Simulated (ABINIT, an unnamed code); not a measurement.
# Rb (Im-3m): electron-phonon coupling, part 6 of 6

Wanted: the coupling constant λ of Rb (Im-3m) at ambient pressure.

ABINIT 10.8.3; DFT PBE, scalar-relativistic, plane waves, PseudoDojo norm-conserving pseudopotentials.

So far, electron-phonon coupling constant: step 9 (coupling on the Fermi surface) 0.211; step 10 (integration Gaussian, broadening 0.005 Ha) 0.205; step 11 (integration Gaussian, broadening 0.01 Ha) 0.196. Also logarithmic mean frequency weighted by the coupling (K): step 9 30.4; step 10 30.8; step 11 29.9.

The database entry behind the starting cell lists a temperature near 78 K, so it need not match the best structure at ambient conditions.

### 13. A second program

A second program on the same cell, potentials, cutoff and meshes tests the implementation of the phonon response, not its convergence. Its couplings are summed in its own way.

This step: DFT PBE, scalar-relativistic, plane waves, PseudoDojo norm-conserving pseudopotentials (unnamed code).

File input.yaml:

```yaml
crystal:
  lattice:
    - [-2.8383080121, 2.8383080121, 2.8383080121]
    - [2.8383080121, -2.8383080121, 2.8383080121]
    - [2.8383080121, 2.8383080121, -2.8383080121]
  atoms:
    - { symbol: Rb, position: [0.0, 0.0, 0.0] }
kpoints:
  mp_grid: { grid: [8, 8, 8] }
hamiltonian:
  xc: pbe
  pseudopotentials: { kind: nc, accuracy: standard }
scf:
  occupations: { method: gaussian, width: 0.27211 }
output:
  eigenvalues: true
basis:
  ecutwfc: 544.228
phonons:
  method: dfpt
  qmesh: [4, 4, 4]
  temperatures: { t_max: 1000, t_step: 50 }
  qpath:
    path:
      - [[0.0, 0.0, 0.0], [0.5, -0.5, 0.5], [0.0, 0.0, 0.5], [0.0, 0.0, 0.0], [0.25, 0.25, 0.25], [0.5, -0.5, 0.5]]
      - [[0.25, 0.25, 0.25], [0.0, 0.0, 0.5]]
    npoints: 10
  electrical_resistivity: { temperatures: [77, 300], mesh: [16, 16, 16] }
```

Started as:

```console
dft run input.yaml --threads 4 --pin off --max-ram 8192MiB --backend cpu --events-out ev --progress --plain --runs-dir out
```

Numbers of over 12 decimals in the logs are rounded to 6 here.

The program printed:

```text
Warning: basis.ecutwfc = 544.228 eV is below the records' recommended 630 eV, and the density's cutoff is lower with it unless basis.ecutrho_ratio is high enough to keep the records' density cutoff: compare with a run at a higher cutoff
Engine: dft, aarch64-unknown-linux-gnu
Pseudopotentials: kind: nc
Pseudopotential: Rb, nc, valence charge 9, recommended cutoff 630 eV (normal), Rb.nc.paw (PseudoDojo's, or run here from an input of PseudoDojo's; its table is named by hamiltonian.pseudopotentials.accuracy)
Functional definition: PBE
  parameter kappa = 0.804
  parameter beta = 0.066725
  exchange = pbe_x(kappa = kappa, mu = beta*pi^2/3)
  correlation = pbe_c(beta = beta)
Crystal: 1 atoms, lattice volume = 91.462 Å³
Basis set: ecut = 544.228 eV, 2659 PW (Γ), exchange–correlation on 80×80×80 points (8 copies of the dense FFT grid, shifted against one another)
Bands: 9, of which v1, the nominal top of the filled ones, is band 5 counted from 1 (4 counted from 0)
Symmetry: 48 space group operations
k-points: 29 of 512
Non-local potential: Rb, projectors of the file, l = 0: 2, l = 1: 2, l = 2: 2, l = 3: 1
Initial density: superposition of atomic densities (chi_scale 0.1, normalization cell)
Initial wavefunctions: pseudopotential atomic-orbital guess
Functional: x = pbe(κ = 0.804, μ = 0.219515), c = pbe(β = 0.066725)
SCF iter   1: F=—  HF=-734.810261 eV  |F-HF|=—  |Δ(HF+E_count)|=         —  Δρ=2.62e-3  dr2=1.82e-2  ethr=3.10e-3  ⟨swp⟩=6.3  Hψ=2256  notcnv=0
preconditioner: auto → Kerker (q_TF=auto, 1.854 Å⁻¹)  [metal: Δε(μ)=0.097 eV  Ē_g=3.560 eV  σ=0.272 eV  W_gap=0.20  n_scr=12 (ndim 8)  ℏωp=3.9 eV  f_vac=0.000  D(μ)=1.01/eV (n_scr^D=0)]
SCF iter   2: F=—  HF=-734.808276 eV  |F-HF|=—  |Δ(HF+E_count)|=   1.98e-3  Δρ=1.70e-3  dr2=9.02e-3  ethr=2.02e-4  ⟨swp⟩=1.0  Hψ=494  notcnv=0
SCF iter   3: F=—  HF=-734.807311 eV  |F-HF|=—  |Δ(HF+E_count)|=   9.65e-4  Δρ=6.94e-4  dr2=7.11e-4  ethr=1.00e-4  ⟨swp⟩=2.6  Hψ=378  notcnv=0
SCF iter   4: F=—  HF=-734.807481 eV  |F-HF|=—  |Δ(HF+E_count)|=   1.71e-4  Δρ=3.25e-4  dr2=5.19e-5  ethr=7.90e-6  ⟨swp⟩=2.2  Hψ=394  notcnv=0
SCF iter   5: F=—  HF=-734.807467 eV  |F-HF|=—  |Δ(HF+E_count)|=   1.40e-5  Δρ=4.31e-5  dr2=1.33e-6  ethr=5.76e-7  ⟨swp⟩=2.4  Hψ=383  notcnv=0
SCF iter   6: F=—  HF=-734.807469 eV  |F-HF|=—  |Δ(HF+E_count)|=   2.05e-6  Δρ=7.39e-6  dr2=6.29e-8  ethr=1.48e-8  ⟨swp⟩=1.7  Hψ=282  notcnv=0
SCF iter   7: F=—  HF=-734.807469 eV  |F-HF|=—  |Δ(HF+E_count)|=   1.39e-7  Δρ=1.59e-6  dr2=1.31e-9  ethr=6.98e-10  ⟨swp⟩=2.6  Hψ=388  notcnv=0
SCF iter   8: F=—  HF=-734.807469 eV  |F-HF|=—  |Δ(HF+E_count)|=   1.76e-9  Δρ=1.47e-7  dr2=1.50e-11  ethr=1.46e-11  ⟨swp⟩=2.2  Hψ=380  notcnv=0
SCF iter   9: F=-734.807469 eV  HF=-734.807469 eV  |F-HF|=1.02e-12  |Δ(HF+E_count)|=  6.50e-11  Δρ=2.01e-8  dr2=2.84e-13  ethr=1.00e-12  ⟨swp⟩=6.8  Hψ=1384  notcnv=0
SCF 1 converged in 9 iterations: F = -734.807469 eV  dr2 = 2.84e-13
NSCF: frozen V_eff on 29 k-points
NSCF: frozen V_eff on 59 k-points
DFPT response loops at q = (0, 0, 0) (fractional): preconditioner auto → Kerker (q_TF=auto, 1.854 Å⁻¹) (partly filled bands, converged f_vac=0.000); β = 1.00, the filter's whole step (`scf.mixing.beta` (0.50) is not read by the response loops under this deck's `scf.mixing.preconditioner`; to damp them name `kerker` or `kerker_dos`, under which they read `scf.mixing.beta`, and type it under 1.00, their step now; both keys bind the ground state too); Broyden in place of MSR1
NSCF: frozen V_eff on 576 k-points
DFPT response loops at q = (0, 0, 0.25) (fractional): mixed as the last ones told, above
NSCF: frozen V_eff on 300 k-points
DFPT response loops at q = (0, 0, -0.5) (fractional): mixed as the last ones told, above
NSCF: frozen V_eff on 1024 k-points
DFPT response loops at q = (0, 0.25, 0.25) (fractional): mixed as the last ones told, above
NSCF: frozen V_eff on 174 k-points
DFPT response loops at q = (0.25, 0.25, 0.25) (fractional): mixed as the last ones told, above
NSCF: frozen V_eff on 328 k-points
DFPT response loops at q = (0.25, 0.25, -0.25) (fractional): mixed as the last ones told, above
NSCF: frozen V_eff on 576 k-points
DFPT response loops at q = (0.25, -0.5, -0.5) (fractional): mixed as the last ones told, above
NSCF: frozen V_eff on 118 k-points
DFPT response loops at q = (-0.5, -0.5, -0.5) (fractional): mixed as the last ones told, above
SCF iter   1: F=—  HF=-734.810261 eV  |F-HF|=—  |Δ(HF+E_count)|=         —  Δρ=2.62e-3  dr2=1.82e-2  ethr=3.10e-3  ⟨swp⟩=6.3  Hψ=2256  notcnv=0
SCF iter   2: F=—  HF=-734.808276 eV  |F-HF|=—  |Δ(HF+E_count)|=   1.98e-3  Δρ=1.70e-3  dr2=9.02e-3  ethr=2.02e-4  ⟨swp⟩=1.0  Hψ=494  notcnv=0
SCF iter   3: F=—  HF=-734.807311 eV  |F-HF|=—  |Δ(HF+E_count)|=   9.65e-4  Δρ=6.94e-4  dr2=7.11e-4  ethr=1.00e-4  ⟨swp⟩=2.6  Hψ=378  notcnv=0
SCF iter   4: F=—  HF=-734.807481 eV  |F-HF|=—  |Δ(HF+E_count)|=   1.71e-4  Δρ=3.25e-4  dr2=5.19e-5  ethr=7.90e-6  ⟨swp⟩=2.2  Hψ=394  notcnv=0
SCF iter   5: F=—  HF=-734.807467 eV  |F-HF|=—  |Δ(HF+E_count)|=   1.40e-5  Δρ=4.31e-5  dr2=1.33e-6  ethr=5.76e-7  ⟨swp⟩=2.4  Hψ=383  notcnv=0
SCF iter   6: F=—  HF=-734.807469 eV  |F-HF|=—  |Δ(HF+E_count)|=   2.05e-6  Δρ=7.39e-6  dr2=6.29e-8  ethr=1.48e-8  ⟨swp⟩=1.7  Hψ=282  notcnv=0
SCF iter   7: F=—  HF=-734.807469 eV  |F-HF|=—  |Δ(HF+E_count)|=   1.39e-7  Δρ=1.59e-6  dr2=1.31e-9  ethr=6.98e-10  ⟨swp⟩=2.6  Hψ=388  notcnv=0
SCF iter   8: F=—  HF=-734.807469 eV  |F-HF|=—  |Δ(HF+E_count)|=   1.76e-9  Δρ=1.47e-7  dr2=1.50e-11  ethr=1.46e-11  ⟨swp⟩=2.2  Hψ=380  notcnv=0
SCF iter   9: F=-734.807469 eV  HF=-734.807469 eV  |F-HF|=1.25e-12  |Δ(HF+E_count)|=  6.49e-11  Δρ=1.95e-8  dr2=2.75e-13  ethr=1.00e-12  ⟨swp⟩=2.4  Hψ=525  notcnv=0
SCF 2 converged in 9 iterations: F = -734.807469 eV  dr2 = 2.75e-13
NSCF: frozen V_eff on 29 k-points
NSCF: frozen V_eff on 29 k-points
[...]
SCF converged after 9 iterations
Free energy (F): -734.807469 eV
Harris-Foulkes:  -734.807469 eV  (|F-HF|=1.02e-12)
Internal energy: -734.770242 eV  (E = F + TS)
E sigma→0 (E₀):  -734.788856 eV
Entropy (-TS):   -0.037227 eV (-37.227 meV/atom)
Fermi energy:    1.956545 eV
--- Per-component energies (eV) ---
  E_band       = -118.841688
  E_kinetic    = 196.419999
  E_local      = -535.431119  (includes V_loc(G=0)·N_el)
  E_nonlocal   = -26.720842
  E_hartree    = 193.778748
  E_xc         = -188.941345
  E_vxc        = -140.667219  (∫ρ·V_xc dr)
  E_ewald      = -373.875683
  E_smearing   = -0.037227  (= −TS)
  E_closure    = 0.000000  (closes the sum)
  Σ components = -734.807469   (vs F -734.807469, Δ=0.00e0)
--- Band table (eV; the first three rows and the last of 29) ---
  k-point 0: bands = ["-26.9540", "-10.9926", "-10.9926", "-10.9926", "-0.0052", "5.6345", "5.6345", "5.6345", "6.5636"]
  k-point 1: bands = ["-26.9534", "-11.0065", "-10.9972", "-10.9926", "0.1775", "5.3142", "5.3955", "5.8022", "6.3098"]
  k-point 2: bands = ["-26.9519", "-11.0399", "-11.0082", "-10.9925", "0.6999", "4.4206", "4.9720", "6.2928", "6.3851"]
  k-point 28: bands = ["-26.9466", "-11.0596", "-11.0596", "-11.0596", "3.2217", "3.2217", "5.1946", "5.1946", "5.1946"]
--- Phonons (Γ-DFPT): 1 representative perturbation + reference (Σ response iterations 4) ---
  ASR residual: 8.027e-6 → 0.000e0 eV/Å²; symmetrization residual: 1.694e-21 eV/Å²
  ASR residual per site (eV/Å²): 8.03e-6
  Γ frequencies (cm⁻¹): 0.00 0.00 0.00
--- Phonons (arbitrary-q DFPT): 8 irreducible q on the 4×4×4 mesh ---
  q = [0.0000, 0.0000, 0.0000] (star 1, of the zone-centre solve; hermiticity 1.42e-23, symmetrization 8.44e-16): -0.00 0.00 0.00
  q = [0.0000, 0.0000, 0.2500] (star 12, 2 solved perturbations in 452 linear systems a pass and spin channel, the states on 288 of 512 k-point pairs; hermiticity 1.57e-12, symmetrization 6.74e-13, the responses' own estimated error 2.5e-7 eV/Å²): 6.59 21.04 33.02
  q = [0.0000, 0.0000, -0.5000] (star 6, 2 solved perturbations in 245 linear systems a pass and spin channel, the states on 150 of 512 k-point pairs; hermiticity 2.41e-13, symmetrization 6.06e-13, the responses' own estimated error 2.7e-7 eV/Å²): 9.06 29.90 47.25
  q = [0.0000, 0.2500, 0.2500] (star 24, 2 solved perturbations in 800 linear systems a pass and spin channel, the states on 512 of 512 k-point pairs; hermiticity 5.17e-9, symmetrization 6.25e-13, the responses' own estimated error 2.5e-7 eV/Å²): 18.02 32.96 43.27
  q = [0.2500, 0.2500, 0.2500] (star 2, 1 solved perturbation on 87 of 512 k-point pairs; hermiticity 1.24e-12, symmetrization 2.33e-12, the responses' own estimated error 2.4e-7 eV/Å²): 35.22 35.22 35.22
  q = [0.2500, 0.2500, -0.2500] (star 6, 2 solved perturbations in 264 linear systems a pass and spin channel, the states on 164 of 512 k-point pairs; hermiticity 7.27e-13, symmetrization 6.92e-13, the responses' own estimated error 2.7e-7 eV/Å²): 30.38 30.38 33.24
  q = [0.2500, -0.5000, -0.5000] (star 12, 2 solved perturbations in 452 linear systems a pass and spin channel, the states on 288 of 512 k-point pairs; hermiticity 6.47e-13, symmetrization 9.11e-13, the responses' own estimated error 2.5e-7 eV/Å²): 30.54 37.62 45.48
  q = [-0.5000, -0.5000, -0.5000] (star 1, 1 solved perturbation on 59 of 512 k-point pairs; hermiticity 1.15e-12, symmetrization 1.74e-12, the responses' own estimated error 2.6e-7 eV/Å²): 44.11 44.11 44.11
  sum rule: each row above includes the acoustic sum rule's correction from the zone centre's row sums; it moved no ω² by more than (0.16 cm⁻¹)²
  mesh force constants: q→R imaginary residual 0.00e0; ASR residual 8.027e-6 → 0.000e0 eV/Å²; symmetrization residual 2.220e-16 eV/Å²
  interpolated dispersion: 62 rows × 3 modes
  density of states and harmonic sums: on the 16×16×16 q-mesh, interpolated from the force constants of a 4×4×4 supercell (no non-analytic term)
  largest difference from the sums on the solved wave vectors: F 1.02e-2 eV, S 1.42e-5 and C_V 3.98e-6 eV/K
  zero-point energy: 0.005650 eV/cell   skipped modes (ω ≤ 0): 3   left out of the sums: 2.44e-4 of the cell's modes: C_V's classical limit lies that fraction below 3 k_B per atom; for a crystal, a wire or a layer, F and S can be off by more, and a phonons.interpolated_qmesh denser along its periods is the remedy for the sampling
--- Electrical resistivity: potentials and phonons of a 4×4×4 supercell ---
  scattering by harmonic phonons alone, with no dipole-dipole term; scattering by other electrons, impurities, surfaces and spin disorder is left out, and so is spin–orbit coupling
  the resistivity is that of a variational response, whose dependence on the energy is improved iteratively
  at the Fermi level of each mesh (of a tensor a third of its trace):
           mesh   spin    states/(eV spin)  plasma energy (eV)         λ      λ_tr    ħω_log (meV)
       16×16×16                     0.4525              3.6942    0.1825    0.1869           3.070
          8×8×8                     0.4644              3.7035    0.1881    0.1944           3.068
          4×4×4                     0.5067              3.7308    0.2216    0.2546           2.818
  resistivity on the deck's mesh, µΩ·cm:
     T (K)       trace/3  mesh converged            xx            yy            zz    lowest order   relaxation time
     77.00      3.9742e0              no      3.9742e0      3.9742e0      3.9742e0        4.1513e0          3.9706e0
    300.00      1.5868e1              no      1.5868e1      1.5868e1      1.5868e1        1.6532e1          1.5919e1
  mean free path at 77 K (of a tensor a third of its trace): 68.9 nm by what each carries, 65.7 by the Fermi surface alone
  Hall coefficient in a weak field at 77 K (a third of the trace): -5.509e-10 m³/C (as a tensor it moves by 4.0 % between the two finest meshes); by each state's relaxation time: -5.667e-10 m³/C; by a constant relaxation time: -5.606e-10 m³/C
  mean free path at 300 K (of a tensor a third of its trace): 17.2 nm by what each carries, 16.5 by the Fermi surface alone
  Hall coefficient in a weak field at 300 K (a third of the trace): -5.506e-10 m³/C (as a tensor it moves by 4.0 % between the two finest meshes); by each state's relaxation time: -5.652e-10 m³/C; by a constant relaxation time: -5.598e-10 m³/C
  the resistivity times a path that all electrons share, by the Fermi surface of the deck's mesh alone (a third of the trace): 2.612e-15 Ω·m²
  not converged in the mesh (λ; λ_tr; the resistivity at 77 K by 3.01 %; the resistivity at 300 K by 2.99 %): between neighbouring meshes, the two finest first, λ moves by 3.04 % and 17.83 %, λ_tr by 4.05 % and 30.92 % and the resistivity by up to 3.01 % and 32.40 %; an estimate, no bound, puts it up to 7.0e-7 % above the Boltzmann equation's exact value after up to 3 iterations (at most 30 are made, fewer where the estimate is under 1.0e-6 % of each spin channel's own resistivity)
  vibrations of 64 cells: unjudged by the run; compare a larger repeat
  the changes of the potential over all sites missed a rigid shift's by 0.00 % (the site terms' by 0.00 %)
  at the force constants' own smearing the fine mesh and the k-points of their solves give squared frequencies that differ by 1.1 % of the larger at the most, at (0, 0, 0.25)
```

Elapsed: 6.9 min, on 4 threads of Arm Neoverse N1, shared host; peak memory 7.5 GiB; 27 min of CPU time.

Read from the output:

```yaml
sum_rule_residual_before_enforcement: 8.03e-6 eV/Å²
mean_frequency: 30.4 cm⁻¹
debye_temperature_second_moment: 60 K
logarithmic_mean_frequency: 27.8 cm⁻¹
electron_phonon_coupling_constant: 0.1825
logarithmic_mean_frequency_weighted_by_the_coupling: 35.6 K
lowest_mode_on_the_q_mesh_acoustic_ones_at_the_zone_centre_apart: 6.59 cm⁻¹
zero_point_energy_per_atom: 5.65 meV
vibrational_entropy_at_300_k: 75.19 J/(mol atoms K)
```

The alpha^2 F has structure finer than the step of the table below, so its rows give means over 0.5 meV, whole bins alone (the curve runs from 0.011 to 5.84 meV). Peaks (meV: height): 5.48: 0.283.

Table of alpha^2 F by phonon energy; means over each step:

```tsv
phonon energy (meV)	alpha^2 F
0.5	7.4e-4
1.0	0.0105
1.5	0.0316
2.0	0.0403
2.5	0.0423
3.0	0.0363
3.5	0.0463
4.0	0.0621
4.5	0.0675
5.0	0.0986
5.5	0.195
```

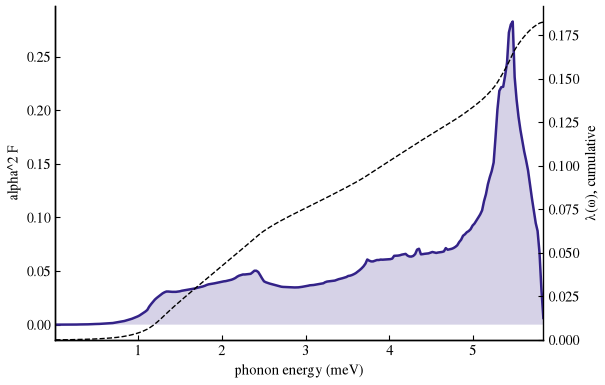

Alpha^2 F against phonon energy. The dashed line is the running λ.

### 14. The two compared: ABINIT PseudoDojo and the unnamed code, PseudoDojo

Numbers from this step:

```
root-mean-square difference             : 0.01 cm⁻¹
largest difference                      : 0.01 cm⁻¹
root-mean-square difference on the path : 0 cm⁻¹
largest difference on the path          : 0.1 cm⁻¹
```

The two runs side by side. Further quantities:

```tsv
quantity	ABINIT PseudoDojo	unnamed code, PseudoDojo
λ	0.2106	0.183
ω_log (K)	30.4	35.6
```

The interpolated bands of the two lie on top of each other.

At the solved wavevectors the largest difference (acoustic modes at Γ apart) is 0.02 % of the highest mode; λ differs by 15 %.

### 15. What came out

```
space group after relaxation                                       : Im-3m
volume per atom                                                    : 91.5 Å³
q mesh                                                             : 4×4×4
lowest mode on the q mesh (acoustic ones at the zone centre apart) : 6.6 cm⁻¹
zero-point energy per atom                                         : 5.68 meV
heat capacity at 300 K                                             : 24.9 J/(mol atoms K)
vibrational entropy at 300 K                                       : 74.9 J/(mol atoms K)
electron-phonon coupling constant                                  : 0.211
logarithmic mean frequency weighted by the coupling                : 30.4 K
density of states at the Fermi level                               : 0.917 states/eV/cell
imaginary modes on the q mesh                                      : none
largest difference from the unnamed code, PseudoDojo                         : 0.01 cm⁻¹
```

The electron-phonon coupling of Rb (Im-3m) is weak, λ = 0.21 with ω_log = 30 K; the meshes were not tested. Rb (Im-3m) is dynamically stable on the 4×4×4 mesh; its spectrum reaches 47 cm⁻¹. λ is 0.21 by tetrahedra on the dense mesh and 0.18 by the unnamed code's sums without a broadening; neither is converged in the meshes. ABINIT PseudoDojo and the unnamed code, PseudoDojo agree to 0.01 cm⁻¹ (0.02 % of the highest mode compared) on all solved modes but the acoustic ones at Γ. These are harmonic frequencies at zero temperature: anharmonic shifts and linewidths and thermal expansion are left out. In a metal the frequencies hang on the k mesh and the smearing, most of all near Kohn anomalies. The unnamed code warns that the cutoff lies 14 % under the one recommended for these files; agreement at one cutoff is not convergence.

[Host names and launcher messages were left out of these logs when they were recorded.]

[Logs are printed without paths, hosts, clocks, repeated set-up lines and the standing remarks that a program may print on its own settings, such as how far it seeks lower states.]

[Hosts, paths, dates, database ids (printed as entryN), source tags and the programs' standing remarks are cut or masked in the printed files.]
